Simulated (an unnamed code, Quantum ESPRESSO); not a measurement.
# CeS (Fm-3m): phonons and their coupling to the electrons, part 3 of 4

How strong is the electron-phonon coupling in CeS (Fm-3m)?

Quantum ESPRESSO 7.5; DFT PBEsol, scalar-relativistic, plane waves, PseudoDojo norm-conserving, 4f in core pseudopotentials.

So far. Step 7 (Phonons on a q mesh): The acoustic modes at Γ come out as far as 7.0 cm⁻¹ from zero, where they should vanish, a small numerical error. Step 9 (Dispersion): All branches are real along the path. The relaxed cell has a = 5.794 Å (conventional setting).

## (10) Sums over the zone

Sums over the zone need many more wavevectors than were solved, so the interpolation is sampled on a dense mesh.

matdyn.in reads:

```
&INPUT
  asr    = 'crystal'
  flfrc  = 'x.fc'
  dos    = .true.
  fldos  = 'x.dos'
  nk1    = 13
  nk2    = 13
  nk3    = 13
  deltaE = 0.3
  la2F   = .true.
/
```

The run is started by

```
> matdyn.x -in matdyn.in > matdyn.out
```

Numbers of over 12 decimals in the logs are rounded to 6 here.

What it wrote:

```text
[banner, memory and clock lines left out]
Program MATDYN v.7.5

 mass for atomic type   1 not given; uses mass from file x.fc
 mass for atomic type   2 not given; uses mass from file x.fc
 Norm of the difference between old and new effective charges:    0.000000

 Norm of the difference between old and new force-constants:   7.74006e-05

     Message from routine matdyn:
     Z* not found in file x.fc, TO-LO splitting at q=0 will be absent!
 Norm of the difference between old and new effective charges:    0.000000

 Norm of the difference between old and new force-constants:   0.000270766

 Norm of the difference between old and new effective charges:    0.000000

 Norm of the difference between old and new force-constants:   0.000505629

 Norm of the difference between old and new effective charges:    0.000000

 Norm of the difference between old and new force-constants:   0.000458418

 Norm of the difference between old and new effective charges:    0.000000

 Norm of the difference between old and new force-constants:   0.000450676

 Norm of the difference between old and new effective charges:    0.000000

 Norm of the difference between old and new force-constants:   0.000457601

 Norm of the difference between old and new effective charges:    0.000000

 Norm of the difference between old and new force-constants:   0.00046931

 Norm of the difference between old and new effective charges:    0.000000

 Norm of the difference between old and new force-constants:   0.000485398

 Norm of the difference between old and new effective charges:    0.000000

 Norm of the difference between old and new force-constants:   0.000507438

 Norm of the difference between old and new effective charges:    0.000000

 Norm of the difference between old and new force-constants:   0.000536106

 Norm of the difference between old and new effective charges:    0.000000

 Norm of the difference between old and new force-constants:   0.000570924

Note: The following floating-point exceptions are signalling: IEEE_UNDERFLOW_FLAG
```

This step gave:

| Quantity | Value |
| --- | --- |
| share of modes beyond 3i cm⁻¹ on the dense interpolated mesh | 0 |
| electron-phonon coupling constant | 0.5479 |
| logarithmic mean frequency weighted by the coupling | 159.4 K |
| zero-point energy per atom | 32.83 meV |
| heat capacity at 300 K | 23.21 J/(mol atoms K) |
| vibrational entropy at 300 K | 33.78 J/(mol atoms K) |

The phonon density of states has structure finer than the step of the table below, so its rows give means over 10 cm⁻¹, whole bins alone (the curve runs from 0 to 274 cm⁻¹). Peaks (cm⁻¹: height): total 82.8: 0.0989, 106.2: 0.107, 264.6: 0.221, 270.0: 0.225; Ce 82.8: 0.0875, 106.2: 0.106, 261.0: 0.0236; S 264.6: 0.206, 270.0: 0.221.

Tetrahedra. Table of phonon density of states by wavenumber; means over each step; values in 1/cm⁻¹/cell:

```tsv
wavenumber (cm⁻¹)	total	Ce	S
10	6.8e-5	5.7e-5	1.2e-5
20	6.4e-4	5.2e-4	1.2e-4
30	0.00175	0.00144	3.1e-4
40	0.00353	0.00293	6.0e-4
50	0.00575	0.00480	9.4e-4
60	0.00917	0.00776	0.00142
70	0.0179	0.0154	0.00255
80	0.0656	0.0577	0.00791
90	0.0785	0.0721	0.00641
100	0.0887	0.0860	0.00271
110	0.0284	0.0282	2.8e-4
120	0	0	0
130	0	0	0
140	0	0	0
150	0	0	0
160	0	0	0
170	0	0	0
180	0	0	0
190	0	0	0
200	0	0	0
210	0	0	0
220	0	0	0
230	0	0	0
240	0	0	0
250	0.00221	3.1e-4	0.00190
260	0.154	0.0165	0.138
```

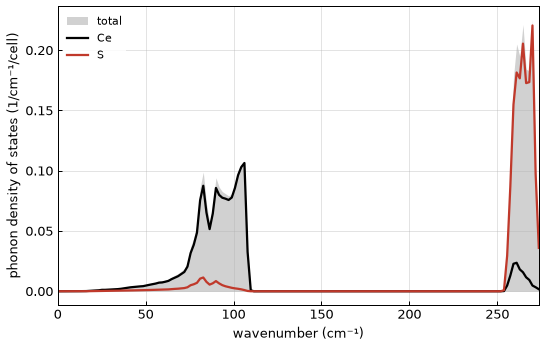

Phonon density of states, plotted against wavenumber.

Harmonic thermodynamic functions per atom, summed over the density of states scaled to three modes an atom; melting is ignored. Thermodynamic functions:

```tsv
T (K)	F_vib (meV/atom)	S (J/mol-atom/K)	C_V (J/mol-atom/K)
0	32.83	0	0
50	32.22	4.031	7.81
100	28.09	11.87	15.09
200	8.74	24.71	21.35
300	-21.82	33.78	23.21
400	-60.5	40.57	23.94
500	-105.4	45.96	24.29
600	-155.4	50.4	24.48
700	-209.7	54.19	24.61
800	-267.6	57.48	24.68
900	-328.7	60.39	24.74
1000	-392.7	63	24.78
```

λ by broadening:

```tsv
broadening (Ry)	lambda	N(E_F) (states/spin/Ry/cell)	ω_log (K)
0.005	0.5842	6.441	160.8
0.01	0.5887	6.384	159.5
0.015	0.5661	6.231	159.3
0.02	0.5479	6.11	159.4
0.025	0.5376	6.027	159.4
0.03	0.5307	5.961	159.5
0.035	0.5244	5.903	159.6
0.04	0.5182	5.851	159.8
0.045	0.512	5.803	160.1
0.05	0.506	5.759	160.5
```

The alpha^2 F has structure finer than the step of the table below, so its rows give means over 2 meV, whole bins alone (the curve runs from 0.019 to 34.1 meV). Peaks (meV: height): 10.2: 0.672, 13.0: 1.09, 32.2: 1.05, 32.8: 1.08, 33.5: 2.05.

Gaussian broadening 0.02 Ry. The alpha^2 F by phonon energy; means over each step:

```tsv
phonon energy (meV)	alpha^2 F
2	5.0e-4
4	0.00384
6	0.00993
8	0.0190
10	0.347
12	0.713
14	0.172
16	0
18	0
20	0
22	0
24	0
26	0
28	0
30	0
32	0.450
```

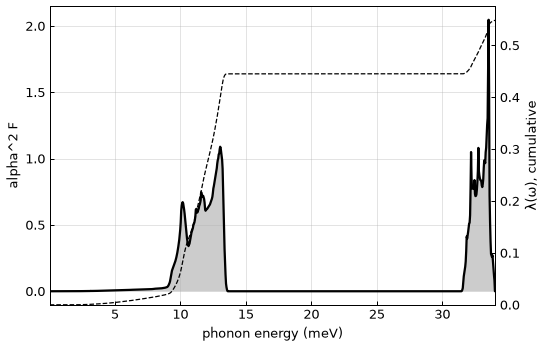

Alpha^2 F, plotted against phonon energy. The dashed line is the running λ.

At 300 K the heat capacity has reached 93 % of the Dulong-Petit value.

## (11) Cross-check with the unnamed code

A second program on the same cell, potentials, cutoff and meshes tests the implementation of the phonon response, not its convergence. Its couplings are summed in its own way. Its k mesh is centred on Γ.

This step: DFT PBEsol, scalar-relativistic, plane waves, norm-conserving pseudopotentials, 4f in core (unnamed code).

input.yaml reads:

```yaml
crystal:
  lattice:
    - [-2.897218249, 0.0, 2.897218249]
    - [0.0, 2.897218249, 2.897218249]
    - [-2.897218249, 2.897218249, 0.0]
  atoms:
    - { symbol: Ce, position: [0.0, 0.0, 0.0] }
    - { symbol: S, position: [0.5, 0.5, 0.5] }
kpoints:
  mp_grid: { grid: [12, 12, 12] }
hamiltonian:
  xc: pbesol
  pseudopotentials:
    kind: nc
    paw: { Ce: "pseudopotentials/pbe/nc/lanthanide_3plus/Ce.nc.paw" }
    accuracy: standard
scf:
  occupations: { method: cold, width: 0.27211 }
output:
  eigenvalues: true
basis:
  ecutwfc: 544.228
phonons:
  method: dfpt
  qmesh: [4, 4, 4]
  temperatures: { t_max: 1000, t_step: 50 }
  qpath:
    path:
      - [[0.0, 0.0, 0.0], [0.0, 0.5, 0.5], [0.0, 0.625, 0.375]]
      - [[-0.375, 0.375, 0.0], [0.0, 0.0, 0.0], [0.0, 0.5, 0.0], [-0.25, 0.5, 0.25], [0.0, 0.5, 0.5]]
    npoints: 12
  electrical_resistivity: { temperatures: [77, 300], mesh: [24, 24, 24] }
```

The run is started by

```
> dft run input.yaml --threads 4 --pin off --max-ram 8192MiB --backend cpu --events-out ev --progress --plain --runs-dir out
```

What it wrote:

```text
Warning: basis.ecutwfc = 544.228 eV is below the records' recommended 707.496042 eV, and the density's cutoff is lower with it unless basis.ecutrho_ratio is high enough to keep the records' density cutoff: compare with a run at a higher cutoff
Warning: <dir> the record states the generating functional pbe (its physics header spells it `PBE`), which answers neither for hamiltonian.xc's functional nor for the pbesol family's — results may be inconsistent (PPs are generated against a specific XC)
Engine: dft, aarch64-unknown-linux-gnu
Pseudopotentials: kind: nc
Pseudopotential: Ce, nc, valence charge 11, recommended cutoff 653.07327 eV (normal), <dir>
Pseudopotential: S, nc, valence charge 6, recommended cutoff 707.496042 eV (normal), S.nc.paw (PseudoDojo's, or run here from an input of PseudoDojo's; its table is named by hamiltonian.pseudopotentials.accuracy)
Functional definition: PBEsol
  exchange = pbesol_x
  correlation = pbesol_c
Crystal: 2 atoms, lattice volume = 48.638 Å³
Basis set: ecut = 544.228 eV, 1411 PW (Γ), exchange–correlation on 64×64×64 points (8 copies of the dense FFT grid, shifted against one another)
Bands: 13, of which v1, the nominal top of the filled ones, is band 9 counted from 1 (8 counted from 0)
Symmetry: 48 space group operations
k-points: 72 of 1728
Non-local potential: Ce, projectors of the file, l = 0: 2, l = 1: 2, l = 2: 2, l = 3: 1
Non-local potential: S, projectors of the file, l = 0: 2, l = 1: 2, l = 2: 2
Initial density: superposition of atomic densities (chi_scale 0.1, normalization cell, long waves kept (reshape's long-wave potential 0.00 eV rms))
Initial wavefunctions: pseudopotential atomic-orbital guess
Functional: x = pbesol(κ = 0.804, μ = 0.123457), c = pbesol(β = 0.046)
SCF iter   1: F=—  HF=-1274.627078 eV  |F-HF|=—  |Δ(HF+E_count)|=         —  Δρ=2.31e-2  dr2=3.50e-1  ethr=3.10e-3  ⟨swp⟩=6.2  Hψ=12911  notcnv=0
automatic band count: the SCF goes on with 17 bands, as 13 were too few: they end inside the smearing window of the response
preconditioner: auto → Kerker (q_TF=auto, 2.290 Å⁻¹)  [metal: Δε(μ)=0.105 eV  Ē_g=16.097 eV  σ=0.272 eV  W_gap=0.26  n_scr=14 (ndim 8)  ℏωp=20.6 eV  f_vac=0.000  D(μ)=0.83/eV (n_scr^D=0)]
SCF iter   2: F=—  HF=-1274.544864 eV  |F-HF|=—  |Δ(HF+E_count)|=   8.22e-2  S|Δr|=    0.00e0  Δρ=1.12e-2  dr2=7.96e-2  ethr=2.06e-3  ⟨swp⟩=1.0  Hψ=1800  notcnv=0
SCF iter   3: F=—  HF=-1274.522479 eV  |F-HF|=—  |Δ(HF+E_count)|=   2.24e-2  S|Δr|=    0.00e0  Δρ=2.85e-3  dr2=6.39e-3  ethr=4.68e-4  ⟨swp⟩=2.3  Hψ=1371  notcnv=0
SCF iter   4: F=—  HF=-1274.520983 eV  |F-HF|=—  |Δ(HF+E_count)|=   1.50e-3  S|Δr|=    0.00e0  Δρ=5.89e-4  dr2=1.03e-4  ethr=3.76e-5  ⟨swp⟩=2.4  Hψ=1611  notcnv=0
SCF iter   5: F=—  HF=-1274.520977 eV  |F-HF|=—  |Δ(HF+E_count)|=   5.70e-6  S|Δr|=    0.00e0  Δρ=1.66e-4  dr2=9.98e-6  ethr=6.05e-7  ⟨swp⟩=2.1  Hψ=1630  notcnv=0
SCF iter   6: F=—  HF=-1274.520983 eV  |F-HF|=—  |Δ(HF+E_count)|=   5.53e-6  S|Δr|=    0.00e0  Δρ=2.05e-5  dr2=1.62e-7  ethr=5.87e-8  ⟨swp⟩=2.2  Hψ=1467  notcnv=0
SCF iter   7: F=—  HF=-1274.520983 eV  |F-HF|=—  |Δ(HF+E_count)|=   4.75e-8  S|Δr|=    0.00e0  Δρ=2.02e-6  dr2=1.40e-9  ethr=9.53e-10  ⟨swp⟩=2.4  Hψ=1733  notcnv=0  defer=66
SCF iter   8: F=—  HF=-1274.520983 eV  |F-HF|=—  |Δ(HF+E_count)|=   1.05e-9  S|Δr|=    0.00e0  Δρ=3.26e-7  dr2=6.01e-11  ethr=8.26e-12  ⟨swp⟩=2.5  Hψ=1631  notcnv=0  defer=66
SCF iter   9: F=-1274.520983 eV  HF=-1274.520983 eV  |F-HF|=2.27e-13  |Δ(HF+E_count)|=  1.48e-11  S|Δr|=    0.00e0  Δρ=3.10e-8  dr2=5.43e-13  ethr=1.00e-12  ⟨swp⟩=11.5  Hψ=6863  notcnv=0
SCF 1 converged in 9 iterations: F = -1274.520983 eV  dr2 = 5.43e-13
phonons: the bands overlap, so this run is a metal and interpolates without the dipole-dipole term. If the crystal is really an insulator or semiconductor, its LO-TO splitting is missing
NSCF: frozen V_eff on 72 k-points
NSCF: frozen V_eff on 163 k-points
DFPT response loops at q = (0, 0, 0) (fractional): preconditioner auto → Kerker (q_TF=auto, 2.290 Å⁻¹) (partly filled bands, converged f_vac=0.000); β = 1.00, the filter's whole step (`scf.mixing.beta` (0.50) is not read by the response loops under this deck's `scf.mixing.preconditioner`; to damp them name `kerker` or `kerker_dos`, under which they read `scf.mixing.beta`, and type it under 1.00, their step now; both keys bind the ground state too); Broyden in place of MSR1
NSCF: frozen V_eff on 1872 k-points
DFPT response loops at q = (0, 0, 0.25) (fractional): mixed as the last ones told, above
NSCF: frozen V_eff on 952 k-points
DFPT response loops at q = (0, 0, -0.5) (fractional): mixed as the last ones told, above
NSCF: frozen V_eff on 1020 k-points
DFPT response loops at q = (0, 0.25, 0.25) (fractional): mixed as the last ones told, above
NSCF: frozen V_eff on 3456 k-points
DFPT response loops at q = (0, 0.25, -0.5) (fractional): mixed as the last ones told, above
NSCF: frozen V_eff on 1872 k-points
DFPT response loops at q = (0, 0.25, -0.25) (fractional): mixed as the last ones told, above
NSCF: frozen V_eff on 560 k-points
DFPT response loops at q = (0, -0.5, -0.5) (fractional): mixed as the last ones told, above
NSCF: frozen V_eff on 1020 k-points
DFPT response loops at q = (0.25, -0.5, -0.25) (fractional): mixed as the last ones told, above
Bands: 17, of which v1, the nominal top of the filled ones, is band 9 counted from 1 (8 counted from 0)
SCF iter   1: F=—  HF=-1274.627078 eV  |F-HF|=—  |Δ(HF+E_count)|=         —  Δρ=2.31e-2  dr2=3.50e-1  ethr=3.10e-3  ⟨swp⟩=6.2  Hψ=7404  notcnv=0
SCF iter   2: F=—  HF=-1274.544864 eV  |F-HF|=—  |Δ(HF+E_count)|=   8.22e-2  S|Δr|=    0.00e0  Δρ=1.12e-2  dr2=7.96e-2  ethr=2.06e-3  ⟨swp⟩=1.0  Hψ=1800  notcnv=0
SCF iter   3: F=—  HF=-1274.522479 eV  |F-HF|=—  |Δ(HF+E_count)|=   2.24e-2  S|Δr|=    0.00e0  Δρ=2.85e-3  dr2=6.39e-3  ethr=4.68e-4  ⟨swp⟩=2.3  Hψ=1371  notcnv=0
SCF iter   4: F=—  HF=-1274.520983 eV  |F-HF|=—  |Δ(HF+E_count)|=   1.50e-3  S|Δr|=    0.00e0  Δρ=5.89e-4  dr2=1.03e-4  ethr=3.76e-5  ⟨swp⟩=2.4  Hψ=1611  notcnv=0
SCF iter   5: F=—  HF=-1274.520977 eV  |F-HF|=—  |Δ(HF+E_count)|=   5.70e-6  S|Δr|=    0.00e0  Δρ=1.66e-4  dr2=9.98e-6  ethr=6.05e-7  ⟨swp⟩=2.1  Hψ=1630  notcnv=0
SCF iter   6: F=—  HF=-1274.520983 eV  |F-HF|=—  |Δ(HF+E_count)|=   5.53e-6  S|Δr|=    0.00e0  Δρ=2.05e-5  dr2=1.62e-7  ethr=5.87e-8  ⟨swp⟩=2.2  Hψ=1467  notcnv=0
SCF iter   7: F=—  HF=-1274.520983 eV  |F-HF|=—  |Δ(HF+E_count)|=   4.75e-8  S|Δr|=    0.00e0  Δρ=2.02e-6  dr2=1.40e-9  ethr=9.53e-10  ⟨swp⟩=2.4  Hψ=1733  notcnv=0  defer=66
[...]
NSCF: frozen V_eff on 145 k-points
[...]
SCF converged after 9 iterations
Stability not checked: this state was not tested for a lower state beside it, because cold or Methfessel-Paxton smearing, or corrected tetrahedra, fill the levels in a way that the test cannot read (fill_not_monotonic; see scf.lower_state_search)
Free energy (F): -1274.520983 eV
Harris-Foulkes:  -1274.520983 eV  (|F-HF|=2.27e-13)
Internal energy: -1274.521302 eV  (E = F + TS)
E sigma→0 (E₀):  -1274.521089 eV
Entropy (-TS):   0.000320 eV (0.160 meV/atom)
Fermi energy:    12.076389 eV
Step filling:    the computed levels leave a gap of 0.0128 eV = 0.0 smearing widths at the electron count; against every level under it full and every level over it empty, smearing changes F+E_penalty+E_count by +1.066 meV and its σ→0 estimate by +0.959 meV
--- Per-component energies (eV) ---
  E_band       = -29.028139
  E_kinetic    = 333.301722
  E_local      = -453.973634  (includes V_loc(G=0)·N_el)
  E_nonlocal   = 106.672570
  E_hartree    = 119.805025
  E_xc         = -307.184302
  E_vxc        = -254.638834  (∫ρ·V_xc dr)
  E_ewald      = -1073.142683
  E_smearing   = 0.000320  (= −TS)
  E_closure    = 0.000000  (closes the sum)
  Σ components = -1274.520983   (vs F -1274.520983, Δ=0.00e0)
--- Band table (eV; the first three rows and the last of 72) ---
  k-point 0: bands = [... 5 lower, 9.0063, 9.0063, 9.0063, 11.8906, 11.8906, 11.8906, 12.8335, 12.8335, ... 4 higher]
  k-point 1: bands = [... 5 lower, 8.6719, 8.7859, 8.7859, 11.9778, 12.0317, 12.0317, 13.1821, 13.1821, ... 4 higher]
  k-point 2: bands = [... 5 lower, 7.9490, 8.3102, 8.3102, 12.1712, 12.4169, 12.4169, 14.0667, 14.0667, ... 4 higher]
  k-point 71: bands = [... 5 lower, 7.1535, 8.0137, 8.0137, 12.8250, 12.8250, 15.3961, 15.6287, 16.1716, ... 4 higher]
--- Phonons (Γ-DFPT): 2 representative perturbations + reference (Σ response iterations 8) ---
  ASR residual: 2.641e-5 → 0.000e0 eV/Å²; symmetrization residual: 4.188e-8 eV/Å²
  ASR residual per site (eV/Å²): 2.64e-5 1.35e-5
  Γ frequencies (cm⁻¹): 0.00 0.00 0.00 268.32 268.32 268.32
--- Phonons (arbitrary-q DFPT): 8 irreducible q on the 4×4×4 mesh ---
  q = [0.0000, 0.0000, 0.0000] (star 1, of the zone-centre solve; hermiticity 1.21e-8, symmetrization 8.10e-15): -0.00 0.00 0.00 268.32 268.32 268.32
  q = [0.0000, 0.0000, 0.2500] (star 8, 2 solved perturbations on 936 of 1728 k-point pairs; hermiticity 2.92e-10, symmetrization 4.39e-11, the responses' own estimated error 1.3e-7 eV/Å²): 77.89 77.89 95.20 268.09 270.17 270.17
  q = [0.0000, 0.0000, -0.5000] (star 4, 2 solved perturbations on 476 of 1728 k-point pairs; hermiticity 5.45e-10, symmetrization 2.72e-10, the responses' own estimated error 1.3e-7 eV/Å²): 93.31 108.63 108.63 262.06 262.06 272.42
  q = [0.0000, 0.2500, 0.2500] (star 6, 4 solved perturbations in 1608 linear systems a pass and spin channel, the states on 510 of 1728 k-point pairs; hermiticity 1.68e-9, symmetrization 8.45e-10, the responses' own estimated error 1.3e-7 eV/Å²): 53.94 53.94 107.25 260.87 260.87 273.80
  q = [0.0000, 0.2500, -0.5000] (star 24, 4 solved perturbations in 5328 linear systems a pass and spin channel, the states on 1728 of 1728 k-point pairs; hermiticity 3.12e-9, symmetrization 1.40e-9, the responses' own estimated error 1.3e-7 eV/Å²): 85.55 94.80 96.64 263.37 264.54 266.07
  q = [0.0000, 0.2500, -0.2500] (star 12, 4 solved perturbations in 2892 linear systems a pass and spin channel, the states on 936 of 1728 k-point pairs; hermiticity 1.37e-9, symmetrization 1.25e-9, the responses' own estimated error 1.6e-7 eV/Å²): 71.56 103.76 108.69 255.04 268.20 271.24
  q = [0.0000, -0.5000, -0.5000] (star 3, 4 solved perturbations in 886 linear systems a pass and spin channel, the states on 280 of 1728 k-point pairs; hermiticity 2.37e-9, symmetrization 2.43e-9, the responses' own estimated error 1.2e-7 eV/Å²): 79.26 79.26 88.44 259.35 259.35 261.57
  q = [0.2500, -0.5000, -0.2500] (star 6, 4 solved perturbations in 1544 linear systems a pass and spin channel, the states on 510 of 1728 k-point pairs; hermiticity 2.27e-9, symmetrization 1.93e-9, the responses' own estimated error 1.6e-7 eV/Å²): 85.84 85.84 93.94 257.06 257.06 267.66
  sum rule: each row above includes the acoustic sum rule's correction from the zone centre's row sums; it moved no ω² by more than (0.34 cm⁻¹)²
  mesh force constants: q→R imaginary residual 5.21e-18; ASR residual 2.641e-5 → 0.000e0 eV/Å²; symmetrization residual 8.882e-15 eV/Å²
  interpolated dispersion: 74 rows × 6 modes
  density of states and harmonic sums: on the 20×20×20 q-mesh, interpolated from the force constants of a 4×4×4 supercell (no non-analytic term)
  largest difference from the sums on the solved wave vectors: F 1.28e-2 eV, S 1.68e-5 and C_V 4.01e-6 eV/K
  zero-point energy: 0.065736 eV/cell   skipped modes (ω ≤ 0): 3   left out of the sums: 6.25e-5 of the cell's modes: C_V's classical limit lies that fraction below 3 k_B per atom; for a crystal, a wire or a layer, F and S can be off by more, and a phonons.interpolated_qmesh denser along its periods is the remedy for the sampling
--- Electrical resistivity: potentials and phonons of a 4×4×4 supercell ---
  scattering by harmonic phonons alone, with no dipole-dipole term; scattering by other electrons, impurities, surfaces and spin disorder is left out, and so is spin–orbit coupling
  the resistivity is that of a variational response, whose dependence on the energy is improved iteratively
  at the Fermi level of each mesh (of a tensor a third of its trace):
           mesh   spin    states/(eV spin)  plasma energy (eV)         λ      λ_tr    ħω_log (meV)
       24×24×24                     0.4586              6.5459    0.5557    0.7435          13.340
       12×12×12                     0.4630              6.4113    0.5569    0.7435          13.298
          6×6×6                     0.4502              5.5648    0.5449    0.6698          13.607
  resistivity on the deck's mesh, µΩ·cm:
     T (K)       trace/3  mesh converged            xx            yy            zz    lowest order   relaxation time
     77.00      3.4349e0              no      3.4349e0      3.4349e0      3.4349e0        3.7266e0          2.6931e0
    300.00      1.9739e1              no      1.9739e1      1.9739e1      1.9739e1        2.0235e1          1.5736e1
  mean free path at 77 K (of a tensor a third of its trace): 36.2 nm by what each carries, 33.0 by the Fermi surface alone
  Hall coefficient in a weak field at 77 K (a third of the trace): -2.869e-10 m³/C (as a tensor it moves by 0.9 % between the two finest meshes); by each state's relaxation time: -2.756e-10 m³/C; by a constant relaxation time: -2.598e-10 m³/C
  mean free path at 300 K (of a tensor a third of its trace): 5.96 nm by what each carries, 5.74 by the Fermi surface alone
  Hall coefficient in a weak field at 300 K (a third of the trace): -2.803e-10 m³/C (as a tensor it moves by 1.1 % between the two finest meshes); by each state's relaxation time: -2.691e-10 m³/C; by a constant relaxation time: -2.607e-10 m³/C
  the resistivity times a path that all electrons share, by the Fermi surface of the deck's mesh alone (a third of the trace): 1.133e-15 Ω·m²
  not converged in the mesh (the resistivity at 77 K by 4.43 %; the resistivity at 300 K by 5.74 %): between neighbouring meshes, the two finest first, λ moves by 0.21 % and 2.15 %, λ_tr by 0.00 % and 9.90 % and the resistivity by up to 5.74 % and 15.44 %; an estimate, no bound, puts it up to 5.3e-7 % above the Boltzmann equation's exact value after up to 4 iterations (at most 30 are made, fewer where the estimate is under 1.0e-6 % of each spin channel's own resistivity)
  vibrations of 64 cells: unjudged by the run; compare a larger repeat
  the changes of the potential over all sites missed a rigid shift's by 0.00 % (the site terms' by 0.00 %)
  at the force constants' own smearing the fine mesh and the k-points of their solves give squared frequencies that differ by 11.6 % of the larger at the most, at (0, 0, -0.5)
```

Elapsed: 9.1 min, on 4 threads; peak memory 6.2 GiB; 35 min of CPU time.

This step gave:

```yaml
sum_rule_residual_before_enforcement: 2.64e-5 eV/Å²
mean_frequency: 176.7 cm⁻¹
logarithmic_mean_frequency: 151.7 cm⁻¹
electron_phonon_coupling_constant: 0.5557
logarithmic_mean_frequency_weighted_by_the_coupling: 154.8 K
highest_optical_zone_centre_mode_no_lo_to_term: 268.3 cm⁻¹
lowest_optical_zone_centre_mode: 268.3 cm⁻¹
lowest_mode_on_the_q_mesh_acoustic_ones_at_the_zone_centre_apart: 53.94 cm⁻¹
zero_point_energy_per_atom: 32.87 meV
heat_capacity_at_300_k: 23.2 J/(mol atoms K)
vibrational_entropy_at_300_k: 33.79 J/(mol atoms K)
```

(Continued in part 4 of 4.)

[Host names and launcher messages were left out of these logs when they were recorded.]

[Logs are printed without paths, hosts, clocks, repeated set-up lines and the standing remarks that a program may print on its own settings, such as how far it seeks lower states.]

[Hosts, paths, dates, database ids (printed as entryN), source tags and the programs' standing remarks are cut or masked in the printed files.]
